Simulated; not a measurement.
# Run report: C$_{2}$H$_{7}$BFNO, single-point calculation

C$_{2}$H$_{7}$BFNO, computed with RHF, mp2/def2-TZVP.

The geometry comes from this level: PBE0-D4/def2-TZVP. Figures and captions count atoms from 1; the log counts them from 0 in places.

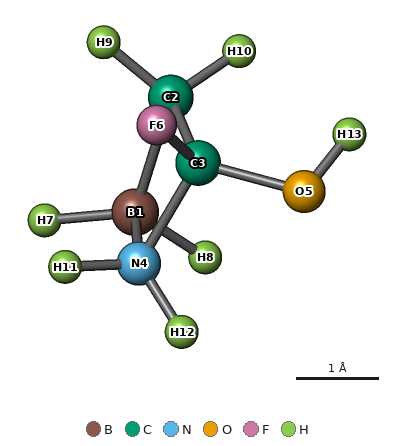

Figure 1. The structure as given in the input (ball-and-stick view, seen at a tilt; atoms are numbered from 1 in the order of the input).

**Results in brief**

- outcome: converged
- total energy: −9102.5449 eV
- mean-field energy: −9071.6403 eV
- SCF solution under orbital rotations: stable
- largest force (length of the vector): 0.345 eV/Å
- dipole moment: 1.81 D
- hardware: 4 threads of Arm Neoverse V2, 23 GiB of memory available, shared host
- wall time: 2.9 s (CPU time 11 s)
- peak memory: 0.62 GiB

**Input**
```yaml
crystal:
  periodic: [false, false, false]
  atoms:
    - {symbol: B, position_ang: [-1.212621, -0.530907, -0.123994]}
    - {symbol: C, position_ang: [-0.497295, 0.917268, -0.427602]}
    - {symbol: C, position_ang: [0.767797, 0.330821, 0.143568]}
    - {symbol: N, position_ang: [0.152364, -0.836501, 0.825671]}
    - {symbol: O, position_ang: [1.681694, -0.164551, -0.739176]}
    - {symbol: F, position_ang: [1.416081, 1.096343, 1.085501]}
    - {symbol: H, position_ang: [-2.198322, -0.553611, 0.568303]}
    - {symbol: H, position_ang: [-1.195386, -1.322814, -1.032327]}
    - {symbol: H, position_ang: [-0.852430, 1.738470, 0.195724]}
    - {symbol: H, position_ang: [-0.392196, 1.268419, -1.454951]}
    - {symbol: H, position_ang: [0.010425, -0.653503, 1.812532]}
    - {symbol: H, position_ang: [0.684801, -1.690472, 0.701254]}
    - {symbol: H, position_ang: [1.655489, 0.366338, -1.539902]}
basis:
  gaussian: {orbitals: def2-TZVP, fitting: {mean_field: def2-universal-jkfit}}
hamiltonian: {xc: {name: HF}}
correlation: {method: mp2}
accuracy: high
output: {forces: true}
```

Launch command:
```bash
dft run in.yaml --threads 4 --pin off --events-out ev --progress --plain --max-ram 10444MiB
```

**Output**
```
Functional definition: HF
  name "HF"
  cite "Fock, Z. Phys. 61, 126 (1930) doi:10.1007/BF01340294"
  parent pbe
  exchange = exact_x
  correlation = 0
582 factors; integrals over basis functions are off by at most 1.6e0 eV
mean field evaluation 1: about -9066.6938 eV, gradient 4.7e1 eV
mean field evaluation 2: about -9070.7624 eV, gradient 2.2e1 eV
mean field evaluation 4: about -9071.6363 eV, gradient 1.2e0 eV
mean field -9071.64028003 eV, -333.3766313125 hartree, gradient 1.4e-8 eV, S^2 0.000000; 0 other end points of the search recorded, 0 dependent functions left out
6 core orbitals not correlated: weight in the atoms' cores, before any rotation towards them, 1.000 or more for the frozen orbitals, at most 0.000 for the correlated occupied ones
reference -9071.64028003 eV, -333.3766313125 hartree; 18, 18 occupied and 204, 204 virtual orbitals, 582 factors
second order -30.90460465 eV of doubles, -0.00000000 eV of singles
the calculation of the forces begins
mean field evaluation 8: about -9071.6403 eV, gradient 1.4e-8 eV
Total energy: -9102.54488468 eV, -334.5123545854 hartree
Atom 0 at    -1.212621    -0.530907    -0.123994 Å, force    -0.218040    -0.154346    -0.071492 eV/Å
Atom 1 at    -0.497295     0.917268    -0.427602 Å, force    -0.037250     0.159778    -0.064252 eV/Å
Atom 2 at     0.767797     0.330821     0.143568 Å, force    -0.098441     0.126743     0.027125 eV/Å
Atom 3 at     0.152364    -0.836501     0.825671 Å, force    -0.013414    -0.016554    -0.035347 eV/Å
Atom 4 at     1.681694    -0.164551    -0.739176 Å, force     0.149668    -0.305446     0.059052 eV/Å
Atom 5 at     1.416081     1.096343     1.085501 Å, force     0.050620     0.064257     0.081781 eV/Å
Atom 6 at    -2.198322    -0.553611     0.568303 Å, force     0.078184     0.011268    -0.037281 eV/Å
Atom 7 at    -1.195386    -1.322814    -1.032327 Å, force     0.026339     0.061206     0.057019 eV/Å
Atom 8 at    -0.852430     1.738470     0.195724 Å, force     0.022010    -0.038822     0.002475 eV/Å
Atom 9 at    -0.392196     1.268419    -1.454951 Å, force     0.009024    -0.018129     0.043306 eV/Å
Atom 10 at     0.010425    -0.653503     1.812532 Å, force    -0.014312     0.043050     0.119776 eV/Å
Atom 11 at     0.684801    -1.690472     0.701254 Å, force     0.081146    -0.091079    -0.012966 eV/Å
Atom 12 at     1.655489     0.366338    -1.539902 Å, force    -0.035533     0.158074    -0.169196 eV/Å
Dipole moment:     0.355732    -0.064405     0.102821 e Å
```

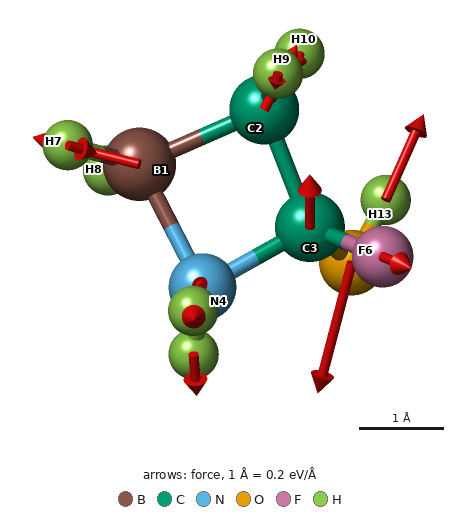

Figure 2. Forces on the atoms as red arrows (ball-and-stick view, seen at a tilt; atoms are numbered from 1 in the order of the input). The largest act on O5 (0.35 eV/Å); B1 (0.28 eV/Å); H13 (0.23 eV/Å); C2 (0.18 eV/Å), among others. The geometry is not a stationary point of this energy.

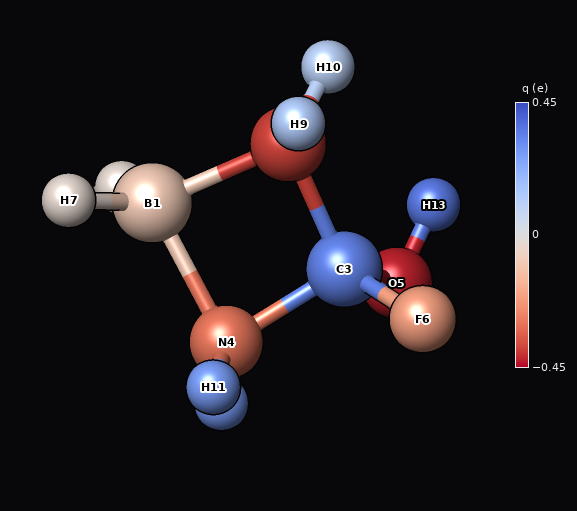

Figure 3. Mulliken charges, as the colour of each atom (ball-and-stick view, seen at a tilt; atoms are numbered from 1 in the order of the input; Mulliken charges depend strongly on the basis). By element: B −0.09, C −0.38 to +0.33, N −0.29, O −0.42, F −0.21 and H −0.03 to +0.35 e.
